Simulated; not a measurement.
# C2H10B2S2: single points with varied inputs

How do the results and run time of C2H10B2S2 respond when the settings are drawn wide?

Method: the settings change from run to run; program: unnamed code, Gaussian basis.

**1. The geometry**

An earlier PBE0-D4 in a triple-zeta def2 set relaxation fixed the geometry.

SMILES `C[B@H-]1[SH+][B@@H-](C)[SH+]1`, 16 atoms, charge 0, spin multiplicity 1.

Atoms are counted from 1 here; the program's logs count them from 0.

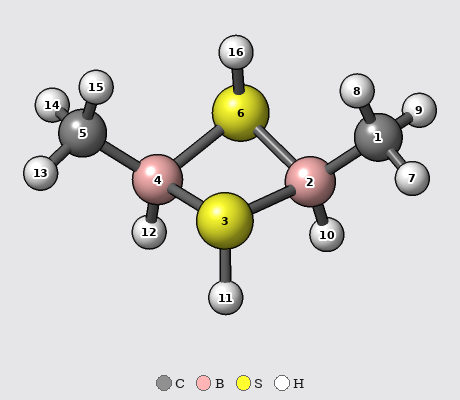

The geometry (carbon grey, boron pink, sulfur yellow, hydrogen white); atoms are numbered from 1 in the order of the file.

**2. HSE06/def2-SVP**

Set apart from the defaults: charge +1, multiplicity 2, restricted open-shell orbitals, atoms shaken by 0.03 Å, density fitting with cc-pVTZ-jkfit, a point charge of 1.00 e beside it, D4 dispersion.

in.yaml

```yaml
crystal:
  periodic: [false, false, false]
  atoms:
    - {symbol: C, position_ang: [-1.579114, 0.053538, 2.037212]}
    - {symbol: B, position_ang: [-0.519478, -0.662451, 1.136740]}
    - {symbol: S, position_ang: [-0.968105, -0.711160, -0.815817]}
    - {symbol: B, position_ang: [0.980415, -0.174874, -0.986779]}
    - {symbol: C, position_ang: [1.303116, 0.914551, -2.084454]}
    - {symbol: S, position_ang: [1.139922, 0.300896, 0.874202]}
    - {symbol: H, position_ang: [-2.494862, -0.530264, 2.052557]}
    - {symbol: H, position_ang: [-1.808491, 1.000644, 1.713684]}
    - {symbol: H, position_ang: [-1.219103, 0.125903, 3.095154]}
    - {symbol: H, position_ang: [-0.152071, -1.834232, 1.379213]}
    - {symbol: H, position_ang: [-0.920676, -1.982809, -1.084794]}
    - {symbol: H, position_ang: [1.533850, -1.273429, -1.076157]}
    - {symbol: H, position_ang: [1.076283, 0.516089, -3.102059]}
    - {symbol: H, position_ang: [2.314058, 1.155540, -1.990886]}
    - {symbol: H, position_ang: [0.709269, 1.784553, -1.918642]}
    - {symbol: H, position_ang: [0.657160, 1.555273, 0.768043]}
basis:
  gaussian: {orbitals: def2-SVP, fitting: {mean_field: cc-pVTZ-jkfit}, point_charges: [{charge: 1.00, position_ang: [5.480, 0.561, 0.739]}]}
total_charge: 1
magnetization: {spin_polarized: false, initial_magnetization: 1}
hamiltonian: {xc: {name: HSE06}, dispersion: d4}
```

On the command line:

```
$ dft run in.yaml --threads 4 --pin off --events-out ev --progress --plain --max-ram 11315MiB
```

Log:

```text
Functional definition: HSE06
  name "HSE06"
  cite "Heyd, Scuseria & Ernzerhof, J. Chem. Phys. 118, 8207 (2003) doi:10.1063/1.1564060"
  cite "Krukau, Vydrov, Izmaylov & Scuseria, J. Chem. Phys. 125, 224106 (2006) doi:10.1063/1.2404663"
  cite "Heyd & Scuseria, J. Chem. Phys. 120, 7274 (2004) doi:10.1063/1.1668634"
  cite "Ernzerhof & Perdew, J. Chem. Phys. 109, 3313 (1998) doi:10.1063/1.476928"
  cite "Perdew, Burke & Ernzerhof, Phys. Rev. Lett. 77, 3865 (1996) doi:10.1103/PhysRevLett.77.3865"
  parent pbe
  parameter a = 0.25
  parameter omega = 0.11/bohr
  # The whole range is PBE's own exchange, as in plane waves. The composition of these papers is wPBEh.
  exchange = pbe_x - a*pbe_x_sr(omega) + a*exact_x_sr(omega)
  correlation = pbe_c
858 factors; integrals over basis functions are off by at most 1.1e-1 eV
858 factors; integrals over basis functions are off by at most 1.8e-7 eV
mean field evaluation 1: about -25211.0413 eV, gradient 7.8e1 eV
mean field evaluation 2: about -25211.0453 eV, gradient 7.8e1 eV
mean field evaluation 4: about -25227.0443 eV, gradient 1.6e1 eV
mean field evaluation 8: about -25227.9686 eV, gradient 1.7e0 eV
mean field evaluation 16: about -25227.9793 eV, gradient 7.9e-3 eV
mean field evaluation 32: about -25227.7971 eV, gradient 4.7e0 eV
mean field evaluation 64: about -25213.1741 eV, gradient 7.4e1 eV
mean field -25227.97930311 eV, -927.1111392506 hartree, gradient 7.2e-6 eV, S^2 0.750000; 8 other end points of the search recorded, 0 dependent functions left out
reference -25227.97934393 eV, -927.1111407508 hartree; 32, 31 occupied and 110, 111 virtual orbitals, 858 factors
Total energy: -25228.30942402 eV, -927.1232709705 hartree
```

Wall time 31 s (4 threads of Intel Xeon at 2.50GHz, shared host).

**3. revPBE/x2c-TZVPPall**

This run has density fitting with cc-pVTZ-jkfit.

in.yaml

```yaml
crystal:
  periodic: [false, false, false]
  atoms:
    - {symbol: C, position_ang: [-1.574760, 0.019160, 2.040862]}
    - {symbol: B, position_ang: [-0.505724, -0.698871, 1.122607]}
    - {symbol: S, position_ang: [-0.976494, -0.691144, -0.817349]}
    - {symbol: B, position_ang: [0.964109, -0.258207, -0.995524]}
    - {symbol: C, position_ang: [1.270127, 0.872057, -2.058752]}
    - {symbol: S, position_ang: [1.179442, 0.302636, 0.885466]}
    - {symbol: H, position_ang: [-2.501073, -0.562724, 2.079370]}
    - {symbol: H, position_ang: [-1.839300, 1.025243, 1.699907]}
    - {symbol: H, position_ang: [-1.206527, 0.105589, 3.068275]}
    - {symbol: H, position_ang: [-0.158622, -1.815892, 1.394037]}
    - {symbol: H, position_ang: [-0.951417, -2.007976, -1.073888]}
    - {symbol: H, position_ang: [1.550574, -1.303462, -1.068952]}
    - {symbol: H, position_ang: [1.074076, 0.509129, -3.072644]}
    - {symbol: H, position_ang: [2.324561, 1.164166, -2.020200]}
    - {symbol: H, position_ang: [0.671872, 1.778103, -1.918730]}
    - {symbol: H, position_ang: [0.656357, 1.539692, 0.779815]}
basis:
  gaussian: {orbitals: x2c-TZVPPall, fitting: {mean_field: cc-pVTZ-jkfit}}
hamiltonian: {xc: {name: revPBE}}
output: {forces: true}
```

The command is unchanged.

Log (excerpt; [...] marks lines left out):

```text
Functional definition: revPBE
  name "revPBE"
  cite "Zhang & Yang, Phys. Rev. Lett. 80, 890 (1998) doi:10.1103/PhysRevLett.80.890"
  cite "Perdew, Burke & Ernzerhof, Phys. Rev. Lett. 77, 3865 (1996) doi:10.1103/PhysRevLett.77.3865"
[...]
858 factors; integrals over basis functions are off by at most 1.3e0 eV
[...]
mean field -25320.08460294 eV, -930.4959465883 hartree, gradient 6.2e-5 eV, S^2 0.000000; 0 other end points of the search recorded, 0 dependent functions left out
[...]
reference -25320.08466829 eV, -930.4959489898 hartree; 32, 32 occupied and 316, 316 virtual orbitals, 858 factors
Total energy: -25320.08466829 eV, -930.4959489898 hartree
Relativity: scalar
Atom 0 at    -1.574760     0.019160     2.040862 Å, force    -0.051147     0.016734     0.038917 eV/Å
Atom 1 at    -0.505724    -0.698871     1.122607 Å, force     0.016575    -0.102210     0.032918 eV/Å
[...]
Atom 6 at    -2.501073    -0.562724     2.079370 Å, force    -0.218953    -0.119853     0.028058 eV/Å
Atom 7 at    -1.839300     1.025243     1.699907 Å, force    -0.078020     0.221070    -0.046180 eV/Å
Atom 8 at    -1.206527     0.105589     3.068275 Å, force     0.060898     0.025707     0.236950 eV/Å
Atom 9 at    -0.158622    -1.815892     1.394037 Å, force     0.048812    -0.144424     0.053928 eV/Å
Atom 10 at    -0.951417    -2.007976    -1.073888 Å, force    -0.003613    -0.279420    -0.060680 eV/Å
Atom 11 at     1.550574    -1.303462    -1.068952 Å, force     0.094309    -0.130811    -0.011909 eV/Å
Atom 12 at     1.074076     0.509129    -3.072644 Å, force    -0.032429    -0.063896    -0.240726 eV/Å
Atom 13 at     2.324561     1.164166    -2.020200 Å, force     0.233197     0.077326    -0.011360 eV/Å
Atom 14 at     0.671872     1.778103    -1.918730 Å, force    -0.112645     0.210697     0.003687 eV/Å
Atom 15 at     0.656357     1.539692     0.779815 Å, force    -0.100116     0.262735    -0.014736 eV/Å
Dipole moment:    -0.101121     0.082031    -0.053106 e Å
```

It took 11 s on 4 threads of Intel Xeon at 2.50GHz, shared host.

Largest force 0.506 eV/Å, dipole 0.68 D.

**4. PBE-QIDH/def2-TZVPP**

in.yaml: that of step 3 with these lines changed.

```diff
@@ -20,4 +20,4 @@
 basis:
-  gaussian: {orbitals: x2c-TZVPPall, fitting: {mean_field: cc-pVTZ-jkfit}}
-hamiltonian: {xc: {name: revPBE}}
+  gaussian: {orbitals: def2-TZVPP}
+hamiltonian: {xc: {name: PBE-QIDH}}
 output: {forces: true}
```

Same command.

Log (excerpt; [...] marks lines left out):

```text
Functional definition: PBE-QIDH
  name "PBE-QIDH"
  cite "Brémond, Sancho-García, Pérez-Jiménez & Adamo, J. Chem. Phys. 141, 031101 (2014) doi:10.1063/1.4890314"
  cite "Perdew, Burke & Ernzerhof, Phys. Rev. Lett. 77, 3865 (1996) doi:10.1103/PhysRevLett.77.3865"
[...]
1998 factors; integrals over basis functions are off by at most 1.1e-3 eV
[...]
mean field -25237.25143396 eV, -927.4518837747 hartree, gradient 2.7e-6 eV, S^2 0.000000; 0 other end points of the search recorded, 0 dependent functions left out
14 core orbitals not correlated: weight in the atoms' cores, before any rotation towards them, 1.000 or more for the frozen orbitals, at most 0.000 for the correlated occupied ones
reference -25237.25144894 eV, -927.4518843252 hartree; 18, 18 occupied and 316, 316 virtual orbitals, 1998 factors
second order -29.75489599 eV of doubles, -0.00000000 eV of singles
[...]
Atom 6 at    -2.501073    -0.562724     2.079370 Å, force     0.154859     0.089251    -0.014590 eV/Å
Atom 7 at    -1.839300     1.025243     1.699907 Å, force     0.053096    -0.166884     0.045530 eV/Å
Atom 8 at    -1.206527     0.105589     3.068275 Å, force    -0.050888    -0.017014    -0.170757 eV/Å
Atom 9 at    -0.158622    -1.815892     1.394037 Å, force    -0.038898     0.124955    -0.038933 eV/Å
Atom 10 at    -0.951417    -2.007976    -1.073888 Å, force     0.001340     0.243090     0.051454 eV/Å
Atom 11 at     1.550574    -1.303462    -1.068952 Å, force    -0.073546     0.114536     0.010684 eV/Å
Atom 12 at     1.074076     0.509129    -3.072644 Å, force     0.026882     0.050913     0.169857 eV/Å
Atom 13 at     2.324561     1.164166    -2.020200 Å, force    -0.170987    -0.053041     0.002300 eV/Å
Atom 14 at     0.671872     1.778103    -1.918730 Å, force     0.092576    -0.155044    -0.011423 eV/Å
Atom 15 at     0.656357     1.539692     0.779815 Å, force     0.088390    -0.242725     0.010931 eV/Å
Dipole moment:    -0.101335     0.076891    -0.054325 e Å
```

It took 76 s on 4 threads of Intel Xeon at 2.50GHz, shared host; peak memory 1.4 GiB.

Largest force 0.269 eV/Å, dipole 0.66 D.

**5. revPBE/def2-TZVPD**

Options: atoms shaken by 0.08 Å, a grid of angular degree 47.

in.yaml

```yaml
crystal:
  periodic: [false, false, false]
  atoms:
    - {symbol: C, position_ang: [-1.567266, -0.059872, 1.967982]}
    - {symbol: B, position_ang: [-0.409692, -0.710283, 1.119658]}
    - {symbol: S, position_ang: [-0.980539, -0.590272, -0.912761]}
    - {symbol: B, position_ang: [0.840279, -0.249173, -0.932565]}
    - {symbol: C, position_ang: [1.317332, 0.805866, -1.994631]}
    - {symbol: S, position_ang: [1.253995, 0.281502, 0.863663]}
    - {symbol: H, position_ang: [-2.457667, -0.589639, 2.101038]}
    - {symbol: H, position_ang: [-1.793539, 1.005819, 1.677653]}
    - {symbol: H, position_ang: [-1.225620, 0.052828, 2.994372]}
    - {symbol: H, position_ang: [-0.260645, -1.877523, 1.458696]}
    - {symbol: H, position_ang: [-0.845846, -2.031381, -1.027296]}
    - {symbol: H, position_ang: [1.434873, -1.266166, -0.883003]}
    - {symbol: H, position_ang: [1.316607, 0.427555, -3.115946]}
    - {symbol: H, position_ang: [2.381373, 1.158342, -2.210032]}
    - {symbol: H, position_ang: [0.682222, 1.668782, -2.060290]}
    - {symbol: H, position_ang: [0.561875, 1.508163, 0.889432]}
basis:
  gaussian: {orbitals: def2-TZVPD, final_grid: {core_spheres: 20, valence_spheres: 16, degree: 47}}
hamiltonian: {xc: {name: revPBE}}
```

Same command.

Log:

```text
Functional definition: revPBE
  name "revPBE"
  cite "Zhang & Yang, Phys. Rev. Lett. 80, 890 (1998) doi:10.1103/PhysRevLett.80.890"
  cite "Perdew, Burke & Ernzerhof, Phys. Rev. Lett. 77, 3865 (1996) doi:10.1103/PhysRevLett.77.3865"
  parameter kappa = 1.245
  parameter beta = 0.06672455060314922
  exchange = pbe_x(kappa = kappa, mu = beta*pi^2/3)
  correlation = pbe_c(beta = beta)
1774 factors; their error is unknown
mean field evaluation 1: about -25236.3640 eV, gradient 9.3e1 eV
mean field evaluation 2: about -25130.5333 eV, gradient 1.8e2 eV
mean field evaluation 4: about -25257.1129 eV, gradient 2.0e1 eV
mean field evaluation 8: about -25258.1334 eV, gradient 1.9e-1 eV
mean field evaluation 16: about -25258.0860 eV, gradient 1.5e-3 eV
mean field -25258.08597750 eV, -928.2175391276 hartree, gradient 7.5e-5 eV, S^2 0.000000; 0 other end points of the search recorded, 0 dependent functions left out
reference -25258.08607258 eV, -928.2175426215 hartree; 32, 32 occupied and 298, 298 virtual orbitals, 1774 factors
Total energy: -25258.08607258 eV, -928.2175426215 hartree
```

It took 22 s on 4 threads of Intel Xeon at 2.50GHz, shared host.

**6. B3LYP/cc-pVTZ**

This run has a point charge of -1.00 e beside it, relativity set to scalar.

in.yaml

```yaml
crystal:
  periodic: [false, false, false]
  atoms:
    - {symbol: C, position_ang: [-1.574760, 0.019160, 2.040862]}
    - {symbol: B, position_ang: [-0.505724, -0.698871, 1.122607]}
    - {symbol: S, position_ang: [-0.976494, -0.691144, -0.817349]}
    - {symbol: B, position_ang: [0.964109, -0.258207, -0.995524]}
    - {symbol: C, position_ang: [1.270127, 0.872057, -2.058752]}
    - {symbol: S, position_ang: [1.179442, 0.302636, 0.885466]}
    - {symbol: H, position_ang: [-2.501073, -0.562724, 2.079370]}
    - {symbol: H, position_ang: [-1.839300, 1.025243, 1.699907]}
    - {symbol: H, position_ang: [-1.206527, 0.105589, 3.068275]}
    - {symbol: H, position_ang: [-0.158622, -1.815892, 1.394037]}
    - {symbol: H, position_ang: [-0.951417, -2.007976, -1.073888]}
    - {symbol: H, position_ang: [1.550574, -1.303462, -1.068952]}
    - {symbol: H, position_ang: [1.074076, 0.509129, -3.072644]}
    - {symbol: H, position_ang: [2.324561, 1.164166, -2.020200]}
    - {symbol: H, position_ang: [0.671872, 1.778103, -1.918730]}
    - {symbol: H, position_ang: [0.656357, 1.539692, 0.779815]}
basis:
  gaussian: {orbitals: cc-pVTZ, point_charges: [{charge: -1.00, position_ang: [5.749, -0.381, 0.689]}]}
hamiltonian: {xc: {name: B3LYP}, pseudopotentials: {relativity: scalar}}
output: {forces: true}
```

The command is unchanged.

Log (excerpt; [...] marks lines left out):

```text
Functional definition: B3LYP
  name "B3LYP"
  cite "Stephens, Devlin, Chabalowski & Frisch, J. Phys. Chem. 98, 11623 (1994) doi:10.1021/j100096a001"
  cite "Becke, Phys. Rev. A 38, 3098 (1988) doi:10.1103/PhysRevA.38.3098"
  cite "Lee, Yang & Parr, Phys. Rev. B 37, 785 (1988) doi:10.1103/PhysRevB.37.785"
  cite "Vosko, Wilk & Nusair, Can. J. Phys. 58, 1200 (1980) doi:10.1139/p80-159"
[...]
1920 factors; their error is unknown
[...]
mean field -25319.22155408 eV, -930.4642301278 hartree, gradient 5.3e-5 eV, S^2 0.000000; 0 other end points of the search recorded, 0 dependent functions left out
[...]
reference -25319.22188290 eV, -930.4642422115 hartree; 32, 32 occupied and 296, 296 virtual orbitals, 1920 factors
Total energy: -25319.22188290 eV, -930.4642422115 hartree
Relativity: scalar
Atom 0 at    -1.574760     0.019160     2.040862 Å, force    -0.200269     0.000588     0.121500 eV/Å
[...]
Atom 6 at    -2.501073    -0.562724     2.079370 Å, force    -0.017092     0.031458     0.030269 eV/Å
Atom 7 at    -1.839300     1.025243     1.699907 Å, force     0.007591    -0.034159     0.025931 eV/Å
Atom 8 at    -1.206527     0.105589     3.068275 Å, force    -0.014704     0.006658    -0.038115 eV/Å
Atom 9 at    -0.158622    -1.815892     1.394037 Å, force    -0.116773     0.137458    -0.014127 eV/Å
Atom 10 at    -0.951417    -2.007976    -1.073888 Å, force    -0.031321    -0.036545    -0.029278 eV/Å
Atom 11 at     1.550574    -1.303462    -1.068952 Å, force    -0.148226     0.194430    -0.020938 eV/Å
Atom 12 at     1.074076     0.509129    -3.072644 Å, force     0.001996     0.019283    -0.000204 eV/Å
Atom 13 at     2.324561     1.164166    -2.020200 Å, force    -0.063029    -0.066973     0.039047 eV/Å
Atom 14 at     0.671872     1.778103    -1.918730 Å, force     0.002321    -0.003271    -0.017769 eV/Å
Atom 15 at     0.656357     1.539692     0.779815 Å, force    -0.047771     0.043529    -0.003374 eV/Å
Dipole moment:     0.284221     0.082618    -0.010765 e Å
```

Wall time 24 s (4 threads of Intel Xeon at 2.50GHz, shared host); peak memory 1.4 GiB.

Largest force 0.647 eV/Å, dipole 1.42 D.

**7. r2SCAN50/6-31++G****

Set apart from the defaults: the search for lower states set to off.

in.yaml: that of step 6 with these lines changed.

```diff
@@ -20,4 +20,5 @@
 basis:
-  gaussian: {orbitals: cc-pVTZ, point_charges: [{charge: -1.00, position_ang: [5.749, -0.381, 0.689]}]}
-hamiltonian: {xc: {name: B3LYP}, pseudopotentials: {relativity: scalar}}
+  gaussian: {orbitals: "6-31++G**"}
+hamiltonian: {xc: {name: r2SCAN50}}
+scf: {lower_state_search: off}
 output: {forces: true}
```

The command is unchanged.

Log (excerpt; [...] marks lines left out):

```text
Functional definition: r2SCAN50
  name "r2SCAN50"
  cite "Bursch, Neugebauer, Ehlert & Grimme, J. Chem. Phys. 156, 134105 (2022) doi:10.1063/5.0086040"
  cite "Furness, Kaplan, Ning, Perdew & Sun, J. Phys. Chem. Lett. 11, 8208 (2020) doi:10.1021/acs.jpclett.0c02405"
  cite "Furness, Kaplan, Ning, Perdew & Sun, J. Phys. Chem. Lett. 11, 9248 (2020) doi:10.1021/acs.jpclett.0c03077"
  parent r2scan
[...]
1626 factors; integrals over basis functions are off by at most 1.2e-3 eV
[...]
mean field -25257.39334799 eV, -928.1920854627 hartree, gradient 6.5e-6 eV, S^2 0.000000; 0 other end points of the search recorded, 0 dependent functions left out
[...]
reference -25257.39337456 eV, -928.1920864388 hartree; 32, 32 occupied and 150, 150 virtual orbitals, 1626 factors
Total energy: -25257.39337456 eV, -928.1920864388 hartree
[...]
Atom 8 at    -1.206527     0.105589     3.068275 Å, force    -0.070665    -0.027863    -0.219748 eV/Å
Atom 9 at    -0.158622    -1.815892     1.394037 Å, force    -0.071481     0.154712    -0.046437 eV/Å
Atom 10 at    -0.951417    -2.007976    -1.073888 Å, force    -0.022323     0.299958     0.046861 eV/Å
Atom 11 at     1.550574    -1.303462    -1.068952 Å, force    -0.098024     0.146720    -0.008525 eV/Å
Atom 12 at     1.074076     0.509129    -3.072644 Å, force     0.036852     0.069280     0.222707 eV/Å
Atom 13 at     2.324561     1.164166    -2.020200 Å, force    -0.220810    -0.072897    -0.003391 eV/Å
Atom 14 at     0.671872     1.778103    -1.918730 Å, force     0.118401    -0.187842    -0.030836 eV/Å
Atom 15 at     0.656357     1.539692     0.779815 Å, force     0.138832    -0.252491     0.043908 eV/Å
Dipole moment:    -0.109452     0.066324    -0.062156 e Å
Checks for a lower state left out: stability, starts, cluster_reference, orbital_swaps, neighbouring_geometries, increment
```

Run time: 14 s. Hardware: 4 threads of Intel Xeon at 2.50GHz, shared host.

Largest force 0.353 eV/Å, dipole 0.68 D.

**8. r2SCANh/def2-TZVPD**

Set apart from the defaults: charge +1, multiplicity 2, coordinates scaled by 1.05.

in.yaml

```yaml
crystal:
  periodic: [false, false, false]
  atoms:
    - {symbol: C, position_ang: [-1.653498, 0.020118, 2.142905]}
    - {symbol: B, position_ang: [-0.531011, -0.733814, 1.178737]}
    - {symbol: S, position_ang: [-1.025318, -0.725701, -0.858216]}
    - {symbol: B, position_ang: [1.012314, -0.271118, -1.045300]}
    - {symbol: C, position_ang: [1.333634, 0.915660, -2.161690]}
    - {symbol: S, position_ang: [1.238415, 0.317768, 0.929739]}
    - {symbol: H, position_ang: [-2.626127, -0.590860, 2.183339]}
    - {symbol: H, position_ang: [-1.931265, 1.076505, 1.784903]}
    - {symbol: H, position_ang: [-1.266853, 0.110868, 3.221689]}
    - {symbol: H, position_ang: [-0.166553, -1.906686, 1.463739]}
    - {symbol: H, position_ang: [-0.998988, -2.108375, -1.127582]}
    - {symbol: H, position_ang: [1.628103, -1.368635, -1.122400]}
    - {symbol: H, position_ang: [1.127780, 0.534586, -3.226276]}
    - {symbol: H, position_ang: [2.440789, 1.222375, -2.121210]}
    - {symbol: H, position_ang: [0.705465, 1.867008, -2.014666]}
    - {symbol: H, position_ang: [0.689175, 1.616676, 0.818806]}
basis:
  gaussian: {orbitals: def2-TZVPD}
total_charge: 1
magnetization: {spin_polarized: true, initial_magnetization: 1}
hamiltonian: {xc: {name: r2SCANh}}
```

The command is unchanged.

Log (excerpt; [...] marks lines left out):

```text
Functional definition: r2SCANh
  name "r2SCANh"
  cite "Bursch, Neugebauer, Ehlert & Grimme, J. Chem. Phys. 156, 134105 (2022) doi:10.1063/5.0086040"
  cite "Furness, Kaplan, Ning, Perdew & Sun, J. Phys. Chem. Lett. 11, 8208 (2020) doi:10.1021/acs.jpclett.0c02405"
  cite "Furness, Kaplan, Ning, Perdew & Sun, J. Phys. Chem. Lett. 11, 9248 (2020) doi:10.1021/acs.jpclett.0c03077"
  parent r2scan
[...]
1774 factors; their error is unknown
[...]
mean field -25250.00941312 eV, -927.9207308610 hartree, gradient 2.6e-6 eV, S^2 0.758025; 10 other end points of the search recorded, 0 dependent functions left out
reference -25250.00943573 eV, -927.9207316919 hartree; 32, 31 occupied and 298, 299 virtual orbitals, 1774 factors
Total energy: -25250.00943573 eV, -927.9207316919 hartree
```

It took 7.7 min on 4 threads of Intel Xeon at 2.50GHz, shared host; peak memory 2.5 GiB.

⟨S²⟩ 0.758.

[end of part 1 of 2]
